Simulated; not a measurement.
Geometry relaxation of ZrS$_{3}$

ZrS$_{3}$ (16 atoms in the cell), computed with DFT PBEsol, scalar-relativistic, plane waves, PAW, no spin polarisation.

The structure derives from a Materials Project entry. It belongs to a series of runs on one base structure; here: 0 of 4 Zr sites taken by Sn, cell and atoms relaxed.

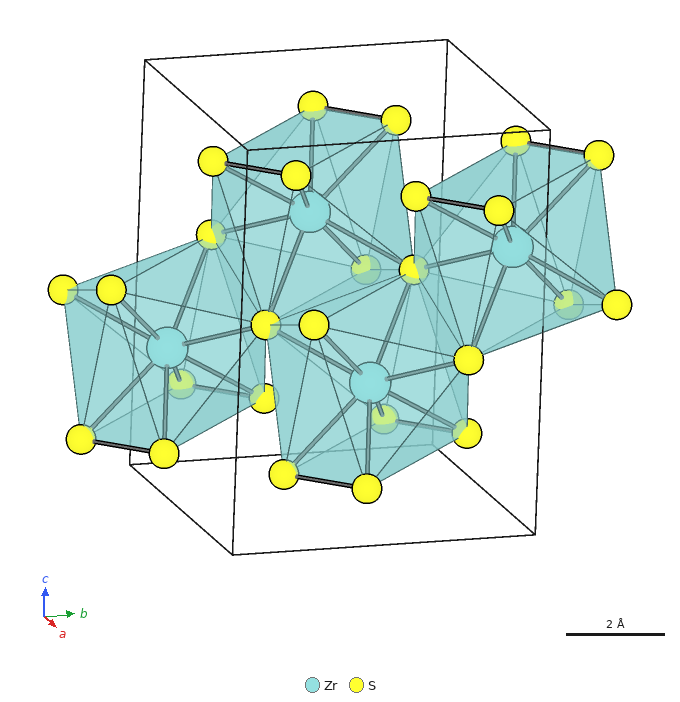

Figure 1. The input geometry (polyhedral view of the cell of the calculation, seen at an oblique angle; polyhedra are completed across the faces of the cell). An atom can appear more than once, as a periodic image.

**The input**
```yaml
crystal:
  lattice:
    - [-5.0801100543, 3.6016184091, -0.0120468312]
    - [-5.0801100543, -3.6016184091, -0.0120468312]
    - [-1.1444274481, 0.0, 9.0180580273]
  atoms:
    - { symbol: Zr, position: [0.733157701, 0.983157701, 0.6524595804] }
    - { symbol: Zr, position: [0.233157701, 0.483157701, 0.6524595804] }
    - { symbol: Zr, position: [0.266842299, 0.016842299, 0.3475404196] }
    - { symbol: Zr, position: [0.766842299, 0.516842299, 0.3475404196] }
    - { symbol: S, position: [0.4337158204, 0.6837158204, 0.1752435316] }
    - { symbol: S, position: [0.9337158204, 0.1837158204, 0.1752435316] }
    - { symbol: S, position: [0.5662841796, 0.3162841796, 0.8247564684] }
    - { symbol: S, position: [0.0662841796, 0.8162841796, 0.8247564684] }
    - { symbol: S, position: [0.5060459522, 0.2560459522, 0.4454563652] }
    - { symbol: S, position: [0.0060459522, 0.7560459522, 0.4454563652] }
    - { symbol: S, position: [0.4939540478, 0.7439540478, 0.5545436348] }
    - { symbol: S, position: [0.9939540478, 0.2439540478, 0.5545436348] }
    - { symbol: S, position: [0.3616419863, 0.1116419863, 0.8245808121] }
    - { symbol: S, position: [0.8616419863, 0.6116419863, 0.8245808121] }
    - { symbol: S, position: [0.6383580137, 0.8883580137, 0.1754191879] }
    - { symbol: S, position: [0.1383580137, 0.3883580137, 0.1754191879] }
basis:
  ecutwfc: 420
kpoints:
  mp_grid: { grid: [6, 6, 4] }
hamiltonian:
  xc: pbesol
scf:
  occupations: { method: gaussian, width: 0.1 }
output:
  forces: true
  stress: true
  eigenvalues: true
relax:
  adjacent_minimum: "off"
  f_tol: 0.015
  max_steps: 60
  cell: { stress_tol: 0.15 }
```

Run on 2 threads of Arm Neoverse V2, 24 GiB of memory available, shared host.

Launched with:
```bash
dft run input.yaml --threads 2 --pin off --max-ram 5120MiB --backend cpu --events-out ev --progress --plain --runs-dir out
```

**Output**
```
Engine: dft, aarch64-unknown-linux-gnu
Pseudopotentials: kind: paw
Pseudopotential: Zr, paw, valence charge 12, recommended cutoff 420 eV (normal), Zr.paw
Pseudopotential: S, paw, valence charge 6, recommended cutoff 420 eV (normal), S.paw
Functional definition: PBEsol
  exchange = pbesol_x
  correlation = pbesol_c
Crystal: 16 atoms, lattice volume = 330.099 Å³
Basis set: ecut = 420 eV, 6451 PW (Γ), exchange–correlation on 90×90×128 points (8 copies of the dense FFT grid, shifted against one another)
Bands: 76, of which v1, the nominal top of the filled ones, is band 60 counted from 1 (59 counted from 0)
Symmetry: 8 space group operations
Space group: P21/m (ITA 11), of the structure as read, at distance tolerance 6.9e-5 Å
k-points: 47 of 144
Non-local potential: Zr, projectors of the file, l = 0: 3, l = 1: 2, l = 2: 2, l = 3: 2
Non-local potential: S, projectors of the file, l = 0: 2, l = 1: 2, l = 2: 2
PAW form: soft (Blöchl's): semilocal exchange-correlation on the pseudo side does not see the compensation charge
PAW frozen core: Zr, regenerated for the run's functional, and the local potential with it (the file was generated under x = pbe(κ = 0.804, μ = 0.2195149727645171), c = pbe(β = 0.06672455060314922))
PAW frozen core: S, regenerated for the run's functional, and the local potential with it (the file was generated under x = pbe(κ = 0.804, μ = 0.2195149727645171), c = pbe(β = 0.06672455060314922))
PAW one-centre angular grid: Zr, 590 points (default); XC on 64 Gauss nodes
PAW one-centre angular grid: S, 110 points (default); XC on 64 Gauss nodes
Initial density: superposition of atomic densities (neutral atoms: chi_scale 0, normalization atom), corrected by the library's trained network
Initial wavefunctions: pseudopotential atomic-orbital guess
Functional: x = pbesol(κ = 0.804, μ = 0.12345679012345678), c = pbesol(β = 0.046)
SCF iter   1: F=—  HF=-27154.029903 eV  |F-HF|=—  |Δ(HF+E_count)|=         —  Δρ=7.13e-3  dr2=4.51e-1  ethr=1.77e-3  ⟨swp⟩=6.0  Hψ=14670  notcnv=0
preconditioner: auto → Resta (q_TF=auto, 2.305 Å⁻¹)  ε∞=6.2  [insulator: Δε(μ)=0.870 eV  Ē_g=8.439 eV  σ=0.100 eV  W_gap=1.00  n_scr=76 (ndim 8)  ℏωp=19.2 eV  f_vac=0.013  D(μ)=0.00/eV (n_scr^D=0)  ε∞_Penn≈6.2]
SCF iter   2: F=—  HF=-27153.968659 eV  |F-HF|=—  |Δ(HF+E_count)|=   6.12e-2  Δρ=2.60e-3  dr2=2.18e-2  ethr=3.76e-4  ⟨swp⟩=1.9  Hψ=4229  notcnv=0  defer=171
SCF iter   3: F=—  HF=-27153.969081 eV  |F-HF|=—  |Δ(HF+E_count)|=   4.23e-4  Δρ=1.33e-3  dr2=5.74e-3  ethr=1.82e-5  ⟨swp⟩=2.1  Hψ=4192  notcnv=0  defer=171
SCF iter   4: F=—  HF=-27153.969462 eV  |F-HF|=—  |Δ(HF+E_count)|=   3.81e-4  Δρ=1.96e-4  dr2=1.80e-4  ethr=4.78e-6  ⟨swp⟩=2.0  Hψ=4916  notcnv=0  defer=171
SCF iter   5: F=—  HF=-27153.969492 eV  |F-HF|=—  |Δ(HF+E_count)|=   2.94e-5  Δρ=7.19e-5  dr2=1.86e-5  ethr=1.50e-7  ⟨swp⟩=2.1  Hψ=4665  notcnv=0  defer=171
SCF iter   6: F=—  HF=-27153.969467 eV  |F-HF|=—  |Δ(HF+E_count)|=   2.46e-5  Δρ=1.64e-5  dr2=1.32e-6  ethr=1.55e-8  ⟨swp⟩=2.0  Hψ=4973  notcnv=0  defer=193
SCF iter   7: F=-27153.969468 eV  HF=-27153.969468 eV  |F-HF|=3.23e-8  |Δ(HF+E_count)|=   4.20e-7  Δρ=4.09e-6  dr2=8.48e-8  ethr=8.33e-11  ⟨swp⟩=9.1  Hψ=18570  notcnv=0
SCF 1 converged in 7 iterations: F = -27153.969468 eV  dr2 = 8.48e-8
  greatest PAW one-centre occupation: 0.996 electrons in one spin orbital (limit 2), on the Zr atom at site 3 (counted from 0), in its partial waves of l = 0
relax step   1: F+E_penalty+E_count = -27153.96946757 eV  Δ(F+E_penalty+E_count) = +0.000e0 eV  max|allowed force component| = 3.073e-3 eV/Å  Δτ_max = 0.0000 Å  P = -0.001 GPa  Ω = 330.099 Å³  (7 SCF iters, dr2 threshold 1.00e-7 eV, accepted)
Initial density: handed on by an earlier stage of this run
Initial wavefunctions: pseudopotential atomic-orbital guess (no wavefunctions were taken with the density)
iter 1 solved again at ethr=1.37e-7 eV; its pass at ethr=3.10e-3 eV (dr2=1.65e-4 eV) is discarded
SCF iter   1: F=—  HF=-27153.969503 eV  |F-HF|=—  |Δ(HF+E_count)|=         —  Δρ=4.18e-6  dr2=8.84e-8  ethr=1.37e-7  ⟨swp⟩=3.2  Hψ=24659  notcnv=0
preconditioner: auto → Resta (q_TF=auto, 2.305 Å⁻¹)  ε∞=6.1  [insulator: Δε(μ)=0.926 eV  Ē_g=8.506 eV  σ=0.100 eV  W_gap=1.00  n_scr=76 (ndim 8)  ℏωp=19.2 eV  f_vac=0.013  D(μ)=0.00/eV (n_scr^D=0)  ε∞_Penn≈6.1]
SCF iter   2: F=—  HF=-27153.969468 eV  |F-HF|=—  |Δ(HF+E_count)|=   3.56e-5  Δρ=2.70e-6  dr2=4.07e-8  ethr=7.36e-11  ⟨swp⟩=2.5  Hψ=6498  notcnv=0
SCF iter   3: F=—  HF=-27153.969468 eV  |F-HF|=—  |Δ(HF+E_count)|=   2.15e-8  Δρ=1.29e-6  dr2=1.23e-8  ethr=3.39e-11  ⟨swp⟩=2.0  Hψ=5017  notcnv=0
SCF iter   4: F=-27153.969468 eV  HF=-27153.969468 eV  |F-HF|=3.64e-12  |Δ(HF+E_count)|=   6.61e-9  Δρ=4.07e-7  dr2=6.99e-10  ethr=1.20e-12  ⟨swp⟩=4.7  Hψ=15999  notcnv=0
SCF 2 converged in 4 iterations: F = -27153.969468 eV  dr2 = 6.99e-10
relax step   2: F+E_penalty+E_count = -27153.96946758 eV  Δ(F+E_penalty+E_count) = -1.886e-8 eV  max|allowed force component| = 3.067e-3 eV/Å  Δτ_max = 0.0000 Å  P = -0.001 GPa  Ω = 330.099 Å³  stress off target by 1.40e-2 GPa  SCF on the basis re-selected at this cell (its energy is not comparable with the rows above)  (4 SCF iters)
```

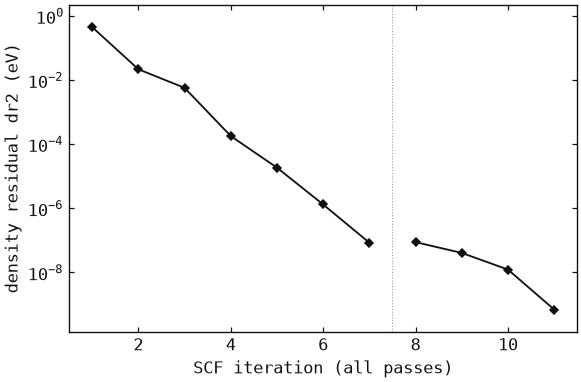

Figure 2. Convergence of the self-consistent field: density residual dr2 against the SCF iteration. The dotted lines part the SCF passes of the relaxation: geometry steps, rejected trials and re-solves on a re-selected basis. The passes take 7 and 4 iterations.

```
basis re-selected at this cell: Δ(F+E_penalty+E_count) = -1.886e-8 eV, ΔP = -0.000 GPa vs the last step (what re-selecting the basis moved, of the pressure what is left beyond the Pulay correction that the steps carried, after the strain that the cell walked since its last selection, with what the two solves' SCF thresholds leave and, on support functions, any second-order correction that the steps lacked; it is no measure of the basis error at this ecutwfc). This SCF's stress stands 1.40e-2 GPa from its target on what of the cell is left free (relax.cell.stress_tol is 1.50e-1 GPa) and its largest allowed force component is 3.07e-3 eV/Å (relax.f_tol is 1.50e-2 eV/Å): within both
SCF converged after 4 iterations
Free energy (F): -27153.969468 eV
Harris-Foulkes:  -27153.969468 eV  (|F-HF|=3.64e-12)
Internal energy: -27153.969468 eV  (E = F + TS)
E sigma→0 (E₀):  -27153.969468 eV
Fermi energy:    7.999828 eV
--- Per-component energies (eV) ---
  E_band       = -590.526497
  E_kinetic    = 2620.406767
  E_local      = -6116.995502  (includes V_loc(G=0)·N_el)
  E_nonlocal   = 664.562499
  E_hartree    = 2221.230866
  E_xc         = -1801.620846
  E_vxc        = -1817.985587  (∫ρ·V_xc dr)
  E_paw        = -18608.040283  (= ΣΔE_a)
  E_vpaw       = -382.976078  (= ΣTr[D̂ρ^β])
  E_aug_tail   = 0.000111  (compensation charges beyond the density's cutoff)
  E_ewald      = -6134.919351
  E_core_change = 1.406273  (= ΣΔE_core)
  E_smearing   = -0.000000  (= −TS)
  E_closure    = -0.000000  (closes the sum)
  Σ components = -27153.969468   (vs F -27153.969468, Δ=0.00e0)
--- Forces (eV/Å), atoms counted from 1 ---
  atom   1  Zr     0.00031006     0.00000000    -0.00214575
  atom   2  Zr     0.00031006     0.00000000    -0.00214575
  atom   3  Zr    -0.00031006    -0.00000000     0.00214575
  atom   4  Zr    -0.00031006    -0.00000000     0.00214575
  atom   5  S      0.00257807     0.00000000    -0.00144088
  atom   6  S      0.00257807     0.00000000    -0.00144088
  atom   7  S     -0.00257807    -0.00000000     0.00144088
  atom   8  S     -0.00257807    -0.00000000     0.00144088
  atom   9  S      0.00027021    -0.00000000     0.00013207
  atom  10  S      0.00027021    -0.00000000     0.00013207
  atom  11  S     -0.00027021     0.00000000    -0.00013207
  atom  12  S     -0.00027021     0.00000000    -0.00013207
  atom  13  S      0.00306747     0.00000000     0.00125008
  atom  14  S      0.00306747     0.00000000     0.00125008
  atom  15  S     -0.00306747    -0.00000000    -0.00125008
  atom  16  S     -0.00306747    -0.00000000    -0.00125008
  max |Σ_I F_I| component: 5.37e-18 eV/Å
--- Stress (GPa, compression-positive) ---
        0.002893      -0.000000      -0.000274
       -0.000000      -0.014034       0.000000
       -0.000274       0.000000       0.008264
  P = ⅓ Tr σ = -0.0010 GPa (-0.010 kbar)
--- Band table (eV; the first three rows and the last of 47) ---
  k-point 0: bands = ["-40.9163", "-40.9125", "-40.9008", "-40.9008", "-19.2356", "-19.2356", "-19.1524", "-19.1009", "-19.0670", "-19.0670", "-18.9833", "-18.9706", "-18.9199", "-18.8860", "-18.8850", "-18.8850", "-7.5034", "-7.2212", "-6.8377", "-6.8377", "-4.9652", "-3.9835", "-3.9835", "-3.8216", "-3.2086", "-3.2086", "-2.5189", "-2.4814", "1.5988", "1.9224", "2.4698", "2.4698", "2.8504", "3.0739", "3.1189", "3.5083", "3.5083", "3.9853", "4.0582", "4.0582", "4.1526", "4.4117", "4.4117", "4.7416", "4.7416", "5.0518", "5.5209", "5.5371", "5.5371", "5.9153", "5.9153", "6.5153", "6.5374", "6.5374", "6.9875", "6.9955", "6.9971", "7.1346", "7.4178", "7.4408", "8.5752", "9.0020", "9.1205", "9.1205", "10.7019", "10.7019", "10.9661", "10.9792", "11.0755", "11.0755", "11.3851", "11.6518", "11.6518", "11.6589", "11.6902", "11.7204"]
  k-point 1: bands = ["-40.9163", "-40.9125", "-40.9008", "-40.9008", "-19.2356", "-19.2356", "-19.1523", "-19.1010", "-19.0670", "-19.0670", "-18.9833", "-18.9706", "-18.9199", "-18.8860", "-18.8850", "-18.8850", "-7.4683", "-7.2643", "-6.8377", "-6.8377", "-4.9529", "-3.9834", "-3.9834", "-3.8215", "-3.2081", "-3.2081", "-2.5210", "-2.4793", "1.6465", "1.9327", "2.3947", "2.4165", "2.4165", "3.0804", "3.6034", "3.6034", "3.6039", "4.0001", "4.0868", "4.0868", "4.1292", "4.4100", "4.4100", "4.7042", "4.7042", "5.1114", "5.5093", "5.5093", "5.5465", "5.9358", "5.9358", "6.3281", "6.4816", "6.4816", "6.8662", "6.9949", "7.1260", "7.1315", "7.3951", "7.4118", "8.5024", "9.0870", "9.1243", "9.1243", "10.7390", "10.7390", "10.9689", "10.9809", "11.0673", "11.0673", "11.3280", "11.6046", "11.6662", "11.6888", "11.6888", "11.7029"]
  k-point 2: bands = ["-40.9163", "-40.9125", "-40.9008", "-40.9008", "-19.2356", "-19.2356", "-19.1522", "-19.1011", "-19.0670", "-19.0670", "-18.9833", "-18.9706", "-18.9199", "-18.8860", "-18.8850", "-18.8850", "-7.4019", "-7.3384", "-6.8377", "-6.8377", "-4.9406", "-3.9832", "-3.9832", "-3.8215", "-3.2076", "-3.2076", "-2.5229", "-2.4774", "1.7383", "1.9259", "2.1283", "2.3698", "2.3698", "3.0806", "3.6933", "3.6933", "3.8792", "4.0225", "4.0983", "4.1184", "4.1184", "4.4085", "4.4085", "4.6698", "4.6698", "5.2363", "5.4746", "5.4746", "5.5723", "5.9532", "5.9532", "6.0590", "6.4291", "6.4291", "6.8408", "7.0041", "7.1152", "7.1725", "7.3763", "7.3828", "8.4587", "9.1281", "9.1281", "9.1442", "10.7811", "10.7811", "10.9553", "10.9959", "11.0611", "11.0611", "11.2986", "11.5421", "11.6539", "11.6864", "11.7124", "11.7124"]
  k-point 46: bands = ["-40.9143", "-40.9143", "-40.9009", "-40.9009", "-19.2371", "-19.2371", "-19.1301", "-19.1296", "-19.0659", "-19.0659", "-18.9767", "-18.9767", "-18.9105", "-18.9103", "-18.8757", "-18.8757", "-7.1953", "-7.0721", "-7.0262", "-7.0262", "-4.4302", "-4.4269", "-4.1828", "-4.1828", "-3.4043", "-3.2874", "-2.2938", "-2.2938", "2.1637", "2.1637", "2.5579", "2.5579", "2.6626", "3.0207", "3.6639", "3.6639", "3.7672", "3.7726", "4.1331", "4.2126", "4.5352", "4.5352", "4.5884", "4.5884", "5.1023", "5.1324", "5.5365", "5.6354", "5.6354", "5.6642", "5.8054", "5.8054", "5.8483", "5.8561", "6.4264", "6.6741", "6.6741", "6.9058", "7.2224", "7.2492", "8.7505", "8.9497", "9.1094", "9.2027", "10.4032", "10.4157", "10.8069", "10.8069", "11.0762", "11.0762", "11.3791", "11.4425", "11.5273", "11.5273", "12.1017", "12.2122"]
--- Relaxed structure (1 steps of the walk, 1 accepted, 1 SCFs on fresh bases) ---
  F+E_penalty+E_count = -27153.96946758 eV   max|allowed force component| = 3.067e-3 eV/Å   (the final SCF, on the basis selected at the relaxed cell)
  cell:  # Å, volume = 330.0992 Å³
    - [-5.0801100543, 3.6016184091, -0.0120468312]
    - [-5.0801100543, -3.6016184091, -0.0120468312]
    - [-1.1444274481, 0.0, 9.0180580273]
  atoms:
    - { symbol: Zr, position: [0.733157701, 0.9831577009999999, 0.6524595804] }
    - { symbol: Zr, position: [0.2331577010000001, 0.483157701, 0.6524595804] }
    - { symbol: Zr, position: [0.266842299, 0.016842299000000005, 0.34754041960000004] }
    - { symbol: Zr, position: [0.7668422989999999, 0.5168422989999999, 0.3475404196] }
    - { symbol: S, position: [0.4337158204, 0.6837158204, 0.1752435316] }
    - { symbol: S, position: [0.9337158203999999, 0.18371582040000015, 0.1752435316] }
    - { symbol: S, position: [0.5662841796, 0.3162841796, 0.8247564684] }
    - { symbol: S, position: [0.06628417960000005, 0.8162841796, 0.8247564684] }
    - { symbol: S, position: [0.5060459521999999, 0.2560459522, 0.44545636520000004] }
    - { symbol: S, position: [0.006045952200000107, 0.7560459521999998, 0.44545636520000004] }
    - { symbol: S, position: [0.4939540478000001, 0.7439540477999999, 0.5545436347999998] }
    - { symbol: S, position: [0.9939540477999999, 0.2439540478000001, 0.5545436347999998] }
    - { symbol: S, position: [0.3616419863, 0.11164198630000001, 0.8245808120999999] }
    - { symbol: S, position: [0.8616419863, 0.6116419863000002, 0.8245808121] }
    - { symbol: S, position: [0.6383580137, 0.8883580137, 0.17541918789999997] }
    - { symbol: S, position: [0.1383580137, 0.3883580137, 0.17541918789999997] }
```

**Trajectory as extended XYZ (Å, eV, eV/Å), 2 frames, from step=1 to step=2**
```
16
Lattice="-5.0801 3.6016 -0.0120 -5.0801 -3.6016 -0.0120 -1.1444 0.0000 9.0181" Properties=species:S:1:pos:R:3:forces:R:3 step=1 energy=-27153.96947 pressure_GPa=-0.00
Zr   -9.4658   -0.9004    5.8632    0.0003   0.0000  -0.0021
Zr   -4.3857   -0.9004    5.8753    0.0003   0.0000  -0.0021
Zr   -1.8389    0.9004    3.1307   -0.0003   0.0000   0.0021
Zr   -6.9190    0.9004    3.1187   -0.0003   0.0000   0.0021
S    -5.8772   -0.9004    1.5669    0.0026   0.0000  -0.0014
S    -5.8772    2.7012    1.5669    0.0026   0.0000  -0.0014
S    -5.4274    0.9004    7.4271   -0.0026   0.0000   0.0014
S    -5.4274   -2.7012    7.4271   -0.0026   0.0000   0.0014
S    -4.3813    0.9004    4.0080    0.0003   0.0000   0.0001
S    -4.3813   -2.7012    4.0080    0.0003   0.0000   0.0001
S    -6.9233   -0.9004    4.9860   -0.0003   0.0000  -0.0001
S    -6.9233    2.7012    4.9860   -0.0003   0.0000  -0.0001
S    -3.3480    0.9004    7.4304    0.0031   0.0000   0.0013
S    -8.4281    0.9004    7.4184    0.0031   0.0000   0.0013
S    -7.9566   -0.9004    1.5635   -0.0031   0.0000  -0.0013
S    -2.8765   -0.9004    1.5756   -0.0031   0.0000  -0.0013
16
Lattice="-5.0801 3.6016 -0.0120 -5.0801 -3.6016 -0.0120 -1.1444 0.0000 9.0181" Properties=species:S:1:pos:R:3:forces:R:3 step=2 energy=-27153.96947 pressure_GPa=-0.00
Zr   -9.4658   -0.9004    5.8632    0.0003   0.0000  -0.0021
Zr   -4.3857   -0.9004    5.8753    0.0003   0.0000  -0.0021
Zr   -1.8389    0.9004    3.1307   -0.0003   0.0000   0.0021
Zr   -6.9190    0.9004    3.1187   -0.0003   0.0000   0.0021
S    -5.8772   -0.9004    1.5669    0.0026   0.0000  -0.0014
S    -5.8772    2.7012    1.5669    0.0026   0.0000  -0.0014
S    -5.4274    0.9004    7.4271   -0.0026   0.0000   0.0014
S    -5.4274   -2.7012    7.4271   -0.0026   0.0000   0.0014
S    -4.3813    0.9004    4.0080    0.0003   0.0000   0.0001
S    -4.3813   -2.7012    4.0080    0.0003   0.0000   0.0001
S    -6.9233   -0.9004    4.9860   -0.0003   0.0000  -0.0001
S    -6.9233    2.7012    4.9860   -0.0003   0.0000  -0.0001
S    -3.3480    0.9004    7.4304    0.0031   0.0000   0.0013
S    -8.4281    0.9004    7.4184    0.0031   0.0000   0.0013
S    -7.9566   -0.9004    1.5635   -0.0031   0.0000  -0.0013
S    -2.8765   -0.9004    1.5756   -0.0031   0.0000  -0.0013
```

**Results in brief**

| quantity | value |
| --- | --- |
| outcome | converged |
| space group (tolerance 0.01 Å) | P2₁/m (11) |
| electrons treated | 120 |
| free energy | −27153.9695 eV |
| Fermi energy | 8.000 eV |
| gap on the k-point mesh | 0.93 eV |
| pressure | 0.00 GPa |
| final volume | 330.10 Å³ |
| largest force (length of the vector) at the end | 0.003 eV/Å |
| final cell | a = 6.227 Å, b = 6.227 Å, c = 9.090 Å, α = 84.22°, β = 84.22°, γ = 70.67° |
| wall time | 77 s (CPU time 2.6 min) |
| peak memory | 1.2 GiB |
